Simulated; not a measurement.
# WS2: the cost of one run

Program: an electronic-structure code. Level of theory: DFT PBE+D3(BJ), scalar-relativistic, plane waves, PAW. These are calculated values, not measurements.

5 further runs of the same task are left out: 5 set aside as unsound or not needed.

## (1) The system as given

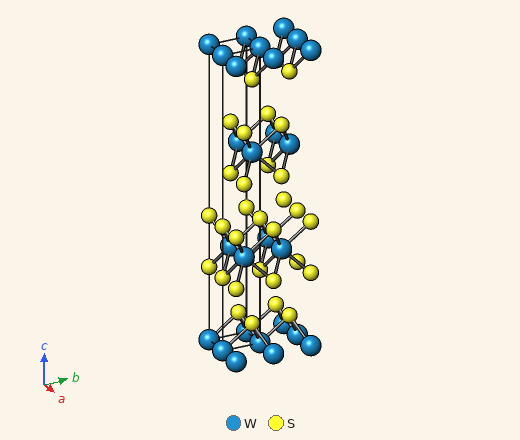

Start, viewed slightly off an axis; tungsten blue, sulfur yellow. 2×2×1 cells are drawn. Atoms on the faces are drawn again on the opposite ones. The cell drawn here is the conventional one.

As a file:

```cif
data_structure
_symmetry_space_group_name_H-M 'R3m:H'
_symmetry_Int_Tables_number 160
_cell_length_a 3.1572
_cell_length_b 3.1572
_cell_length_c 18.1187
_cell_angle_alpha 90.000
_cell_angle_beta 90.000
_cell_angle_gamma 120.000
_cell_volume 156.41
loop_
_atom_site_label
_atom_site_type_symbol
_atom_site_symmetry_multiplicity
_atom_site_Wyckoff_symbol
_atom_site_fract_x
_atom_site_fract_y
_atom_site_fract_z
_atom_site_occupancy
W1 W 3 a 0.00000 0.00000 0.00066 1
S1 S 3 a 0.00000 0.00000 0.24722 1
S2 S 3 a 0.33333 0.66667 0.08749 1
```

It is the result of an earlier relaxation at this level (volume 17.38 Å³/atom; gap on the mesh: 0.92 eV).

## (2) The grid

Atoms count from 1 in the order of the input.

The upper layer of a bilayer is slid over the lower one; relaxed at each slide: the heights of all atoms; the origin of the map has S4 above S3.

- slide of the upper layer along the first cell vector, from S4 above S3: 6 values from 0.000 to 0.833, periodic
- slide of the upper layer along the second cell vector, from S4 above S3: 6 values from 0.000 to 0.833, periodic

Relaxed at each point: the heights of all atoms. Points are written as (first, second).

The two vectors of the plane (Å): (3.159, 0.000, 0.000); (-1.580, 2.736, 0.000).

## (3) Grid point (0/6, 0/6) of the map's two axes

The input, input.yaml:

```yaml
crystal:
  lattice:
    - [3.1595456682, 0.0, 0.0]
    - [-1.5797728341, 2.7362468131, 0.0]
    - [0.0, 0.0, 23.804257433]
  atoms:
    - { symbol: S, position: [0.3333333333, 0.6666666667, 0.1890418137] }
    - { symbol: W, position: [0.6666666667, 0.3333333333, 0.2552511584] }
    - { symbol: S, position: [0.3333333333, 0.6666666667, 0.3214605092] }
    - { symbol: S, position: [0.3333333333, 0.6666666667, 0.470215412] }
    - { symbol: W, position: [0.6666666667, 0.3333333333, 0.5364247566] }
    - { symbol: S, position: [0.3333333333, 0.6666666667, 0.6026341075] }
basis:
  ecutwfc: 420
kpoints:
  mp_grid: { grid: [9, 9, 1] }
hamiltonian:
  xc: pbe
  pseudopotentials: { kind: paw, paw: { folder: soft_1 } }
  dispersion: d3bj
scf:
  occupations: { method: gaussian, width: 0.05 }
output:
  forces: true
  eigenvalues: true
  write_density: true
  write_potential: true
  elf: true
  volumetric_format: npy
relax:
  adjacent_minimum: "off"
  f_tol: 0.003
  max_steps: 20
  constraints: [{ site: 0 }, { sites: [1, 2, 3, 4, 5], fix: xy }]
efield:
  axis: 3
  dipole_correction: true
  ramp_width: 0.04
```

Run with:

```
> dft run input.yaml --threads 1 --pin off --max-ram 3072MiB --backend cpu --events-out ev --progress --plain --runs-dir out
```

Q: Estimate wall time and peak memory on 1 thread of Intel Xeon Platinum 8488C (Sapphire Rapids), shared host.

About 25 s, with a peak of 0.48 GiB.
